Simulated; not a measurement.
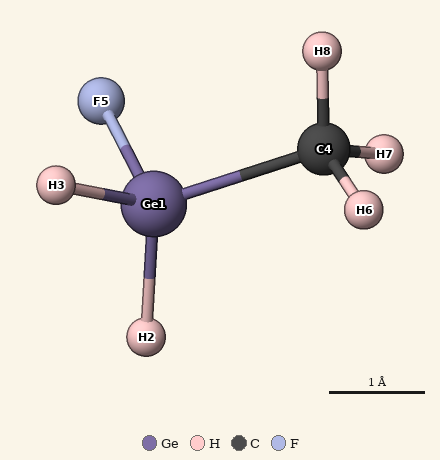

Fig. 1: The input geometry (ball-and-stick view, seen at a tilt; atoms are numbered from 1 in the order of the input). Sticks mark near contacts.

Geometry relaxation of CH$_{5}$FGe

- system: CH$_{5}$FGe
- method: RKS PBE0-D4/def2-TZVP

Figures and captions count atoms from 1; the log counts them from 0 in places.

**Log**
```
Functional definition: PBE0
  name "PBE0"
  cite "Adamo & Barone, J. Chem. Phys. 110, 6158 (1999) doi:10.1063/1.478522"
  cite "Perdew, Burke & Ernzerhof, Phys. Rev. Lett. 77, 3865 (1996) doi:10.1103/PhysRevLett.77.3865"
  parent pbe
  parameter a = 0.25
  parameter kappa = 0.804
  parameter beta = 0.06672455060314922
  exchange = (1 - a)*pbe_x(kappa = kappa, mu = beta*pi^2/3) + a*exact_x
  correlation = pbe_c(beta = beta)
957 factors; their error is unknown
mean field evaluation 1: about -60338.6935 eV, gradient 5.9e1 eV
mean field evaluation 2: about -60333.5201 eV, gradient 8.0e1 eV
mean field evaluation 4: about -60344.9538 eV, gradient 3.7e0 eV
mean field evaluation 8: about -60344.9806 eV, gradient 3.0e-2 eV
mean field evaluation 16: about -60345.2563 eV, gradient 5.3e-5 eV
mean field -60345.25629896 eV, -2217.6472655030 hartree, gradient 5.3e-5 eV, S^2 0.000000; 0 other end points of the search recorded, 0 dependent functions left out
the calculation of the forces begins
reference -60345.25632518 eV, -2217.6472664666 hartree; 26, 26 occupied and 114, 114 virtual orbitals, 957 factors
relax step   1: F+E_penalty+E_count = -60345.34802814 eV  Δ(F+E_penalty+E_count) = +0.000e0 eV  max|allowed force component| = 5.833e-1 eV/Å  Δτ_max = 0.0000 Å  (26 SCF iters, accepted)
these checks for a lower state are left out or cut short: starts, cluster_reference, orbital_swaps, neighbouring_geometries, increment
957 factors; their error is unknown
mean field -60345.26329985 eV, -2217.6475227808 hartree, gradient 2.7e-5 eV, S^2 0.000000; 0 other end points of the search recorded, 0 dependent functions left out
the calculation of the forces begins
reference -60345.26332611 eV, -2217.6475237459 hartree; 26, 26 occupied and 114, 114 virtual orbitals, 957 factors
relax step   2: F+E_penalty+E_count = -60345.35510788 eV  Δ(F+E_penalty+E_count) = -7.080e-3 eV  max|allowed force component| = 2.409e-1 eV/Å  Δτ_max = 0.0194 Å  (30 SCF iters, accepted)
these checks for a lower state are left out or cut short: starts, cluster_reference, orbital_swaps, neighbouring_geometries, increment
957 factors; their error is unknown
mean field -60345.26514969 eV, -2217.6475907613 hartree, gradient 2.7e-5 eV, S^2 0.000000; 0 other end points of the search recorded, 0 dependent functions left out
the calculation of the forces begins
reference -60345.26517602 eV, -2217.6475917288 hartree; 26, 26 occupied and 114, 114 virtual orbitals, 957 factors
relax step   3: F+E_penalty+E_count = -60345.35701572 eV  Δ(F+E_penalty+E_count) = -1.908e-3 eV  max|allowed force component| = 6.837e-2 eV/Å  Δτ_max = 0.0120 Å  (29 SCF iters, accepted)
these checks for a lower state are left out or cut short: starts, cluster_reference, orbital_swaps, neighbouring_geometries, increment
957 factors; their error is unknown
mean field evaluation 32: about -60344.9906 eV, gradient 1.4e-4 eV
mean field -60345.26534148 eV, -2217.6475978094 hartree, gradient 7.3e-6 eV, S^2 0.000000; 0 other end points of the search recorded, 0 dependent functions left out
the calculation of the forces begins
reference -60345.26536779 eV, -2217.6475987763 hartree; 26, 26 occupied and 114, 114 virtual orbitals, 957 factors
relax step   4: F+E_penalty+E_count = -60345.35718273 eV  Δ(F+E_penalty+E_count) = -1.670e-4 eV  max|allowed force component| = 5.201e-3 eV/Å  Δτ_max = 0.0046 Å  (33 SCF iters, accepted)
these checks for a lower state are left out or cut short: starts, cluster_reference, orbital_swaps, neighbouring_geometries, increment
957 factors; their error is unknown
mean field -60345.26535602 eV, -2217.6475983438 hartree, gradient 1.9e-5 eV, S^2 0.000000; 0 other end points of the search recorded, 0 dependent functions left out
the calculation of the forces begins
reference -60345.26538233 eV, -2217.6475993107 hartree; 26, 26 occupied and 114, 114 virtual orbitals, 957 factors
relax step   5: F+E_penalty+E_count = -60345.35719467 eV  Δ(F+E_penalty+E_count) = -1.194e-5 eV  max|allowed force component| = 3.086e-3 eV/Å  Δτ_max = 0.0021 Å  (21 SCF iters, accepted)
```

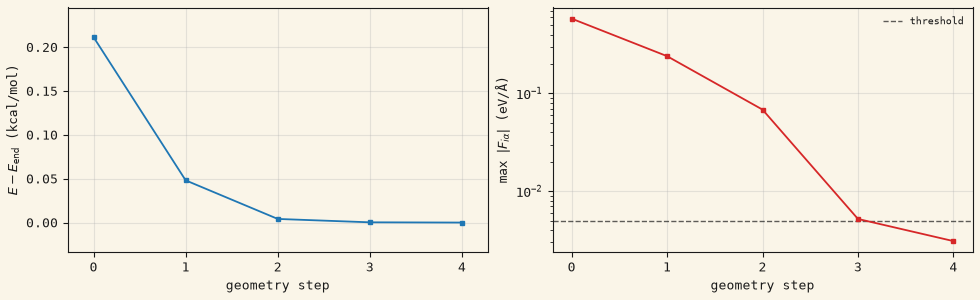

Fig. 2: Progress of the relaxation, step by step (the first geometry is step 0 here and step 1 in the log).

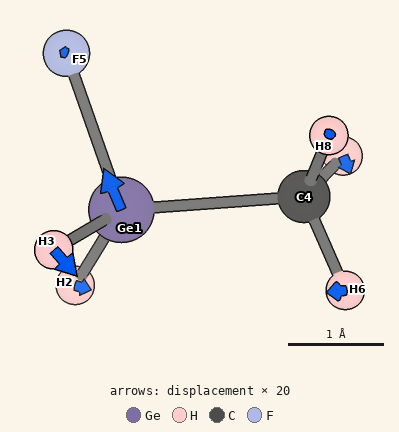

Fig. 3: The starting structure with the displacements as blue arrows, magnified 20 times (ball-and-stick view, seen on its broad side). The two geometries are laid on each other by the best rigid fit. The largest move after the best rigid fit is that of Ge1, 0.025 Å. Largest moves by element: Ge 0.025 Å, H 0.019 Å, F 0.005 Å, C 0.004 Å. Distances before and after: Ge1–F5 1.770 → 1.748 Å, Ge1–C4 1.932 → 1.936 Å. Over 4 geometry steps the energy falls by 0.21 kcal/mol. The largest force component goes from 0.58 to 0.0031 eV/Å. (Atoms are counted from 1 in the order of the input.)

```
957 factors; their error is unknown
mean field -60345.26535602 eV, -2217.6475983438 hartree, gradient 2.1e-5 eV, S^2 0.000000; 1 other end points of the search recorded, 0 dependent functions left out
the calculation of the forces begins
reference -60345.26538233 eV, -2217.6475993107 hartree; 26, 26 occupied and 114, 114 virtual orbitals, 957 factors
Total energy: -60345.35722099 eV, -2217.6509743190 hartree
Atom 0 at    -0.962371     0.638086    -0.114302 Å, force     0.000880     0.000860    -0.000596 eV/Å
Atom 1 at    -2.109464    -0.212729    -0.683984 Å, force     0.000865     0.000084    -0.000606 eV/Å
Atom 2 at    -1.451401     2.028540     0.323518 Å, force    -0.000385    -0.000587     0.000191 eV/Å
Atom 3 at     0.076902    -0.276493     1.239599 Å, force     0.003086    -0.000799    -0.002220 eV/Å
Atom 4 at     0.119351     0.924565    -1.457188 Å, force    -0.001927    -0.000022     0.001301 eV/Å
Atom 5 at    -0.546078    -0.500921     2.107488 Å, force    -0.001412     0.001055     0.000673 eV/Å
Atom 6 at     0.469557    -1.210692     0.837149 Å, force    -0.000936    -0.000162     0.001245 eV/Å
Atom 7 at     0.909769     0.351572     1.556795 Å, force    -0.000172    -0.000429     0.000013 eV/Å
Dipole moment:    -0.179224    -0.152894     0.456661 e Å
```

**Trajectory as extended XYZ (Å, eV, eV/Å), 5 frames, from step=1 to step=5**
```
8
Properties=species:S:1:pos:R:3:forces:R:3 step=1 energy=-60345.34803
Ge   -0.9765    0.6330   -0.0948    0.4047   0.1606  -0.5833
H    -2.1119   -0.2092   -0.6924   -0.0477  -0.0305   0.0480
H    -1.4448    2.0382    0.3082   -0.0452  -0.0036   0.0743
C     0.0779   -0.2788    1.2425   -0.0254  -0.0080   0.0656
F     0.1194    0.9208   -1.4546   -0.2889  -0.0950   0.3768
H    -0.5411   -0.5108    2.1113    0.0254  -0.0272   0.0178
H     0.4764   -1.2060    0.8301   -0.0166  -0.0031   0.0055
H     0.9069    0.3547    1.5587   -0.0063   0.0067  -0.0047
8
Properties=species:S:1:pos:R:3:forces:R:3 step=2 energy=-60345.35511
Ge   -0.9655    0.6380   -0.1099    0.1674   0.0534  -0.2409
H    -2.1119   -0.2113   -0.6811   -0.0060  -0.0011  -0.0077
H    -1.4499    2.0311    0.3223    0.0001   0.0057  -0.0034
C     0.0741   -0.2762    1.2408    0.0232  -0.0044   0.0130
F     0.1275    0.9183   -1.4607   -0.1939  -0.0444   0.2359
H    -0.5429   -0.5097    2.1107   -0.0074   0.0063  -0.0134
H     0.4711   -1.2047    0.8300    0.0065  -0.0095   0.0093
H     0.9039    0.3563    1.5569    0.0100  -0.0060   0.0072
8
Properties=species:S:1:pos:R:3:forces:R:3 step=3 energy=-60345.35702
Ge   -0.9635    0.6378   -0.1135   -0.0383  -0.0046   0.0481
H    -2.1113   -0.2109   -0.6848   -0.0005  -0.0036   0.0054
H    -1.4503    2.0300    0.3209   -0.0039  -0.0012   0.0068
C     0.0770   -0.2762    1.2395   -0.0032  -0.0055   0.0057
F     0.1188    0.9208   -1.4528    0.0495   0.0148  -0.0684
H    -0.5449   -0.5041    2.1072   -0.0008   0.0003   0.0027
H     0.4718   -1.2086    0.8349   -0.0011  -0.0016   0.0010
H     0.9087    0.3530    1.5577   -0.0017   0.0014  -0.0014
8
Properties=species:S:1:pos:R:3:forces:R:3 step=4 energy=-60345.35718
Ge   -0.9625    0.6381   -0.1140   -0.0043   0.0011   0.0010
H    -2.1102   -0.2119   -0.6836    0.0008  -0.0010  -0.0002
H    -1.4509    2.0292    0.3225    0.0003  -0.0007   0.0014
C     0.0767   -0.2765    1.2398    0.0052  -0.0010  -0.0017
F     0.1195    0.9230   -1.4567    0.0012   0.0010  -0.0025
H    -0.5456   -0.5029    2.1076   -0.0030   0.0022  -0.0003
H     0.4707   -1.2096    0.8361   -0.0007  -0.0008   0.0015
H     0.9088    0.3524    1.5574    0.0005  -0.0008   0.0008
8
Properties=species:S:1:pos:R:3:forces:R:3 step=5 energy=-60345.35719
Ge   -0.9624    0.6381   -0.1143    0.0009   0.0009  -0.0006
H    -2.1095   -0.2127   -0.6840    0.0009   0.0001  -0.0006
H    -1.4514    2.0285    0.3235   -0.0004  -0.0006   0.0002
C     0.0769   -0.2765    1.2396    0.0031  -0.0008  -0.0022
F     0.1194    0.9246   -1.4572   -0.0019   0.0000   0.0013
H    -0.5461   -0.5009    2.1075   -0.0014   0.0011   0.0007
H     0.4696   -1.2107    0.8371   -0.0009  -0.0002   0.0012
H     0.9098    0.3516    1.5568   -0.0002  -0.0004   0.0000
```

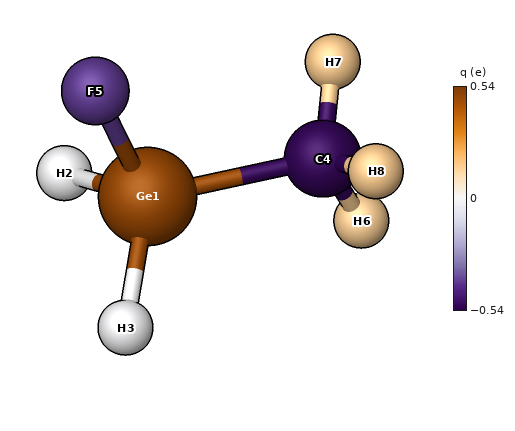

Fig. 4: Mulliken charges, as the colour of each atom (ball-and-stick view, seen at a tilt; atoms are numbered from 1 in the order of the input; Mulliken charges depend strongly on the basis). By element: Ge +0.48, H −0.01 to +0.16, C −0.51 and F −0.40 e.

The run was set up as follows.

**The input**
```yaml
crystal:
  periodic: [false, false, false]
  atoms:
    - {symbol: Ge, position_ang: [-0.976531, 0.633045, -0.094754]}
    - {symbol: H, position_ang: [-2.111908, -0.209189, -0.692424]}
    - {symbol: H, position_ang: [-1.444839, 2.038233, 0.308219]}
    - {symbol: C, position_ang: [0.077923, -0.278811, 1.242530]}
    - {symbol: F, position_ang: [0.119439, 0.920774, -1.454593]}
    - {symbol: H, position_ang: [-0.541103, -0.510782, 2.111274]}
    - {symbol: H, position_ang: [0.476400, -1.206038, 0.830078]}
    - {symbol: H, position_ang: [0.906883, 0.354696, 1.558746]}
basis:
  gaussian: {orbitals: def2-TZVP}
hamiltonian: {xc: pbe0, dispersion: d4}
relax: {f_tol: 0.005, max_steps: 200}
```

Run as:
```bash
dft run in.yaml --threads 8 --pin off --events-out ev --progress --plain --max-ram 19148MiB
```

**Results in brief**

| quantity | value |
| --- | --- |
| outcome | converged |
| total energy | −60345.3572 eV |
| mean-field energy | −60345.2654 eV |
| dispersion energy | −0.0918 eV |
| SCF solution under orbital rotations | stable |
| largest force (length of the vector) at the end | 0.004 eV/Å |
| dipole moment | 2.47 D |
| hardware | 8 threads of Arm Neoverse V1, 23 GiB of memory available, shared host |
| wall time | 6 s (CPU time 34 s) |
| peak memory | 0.49 GiB |
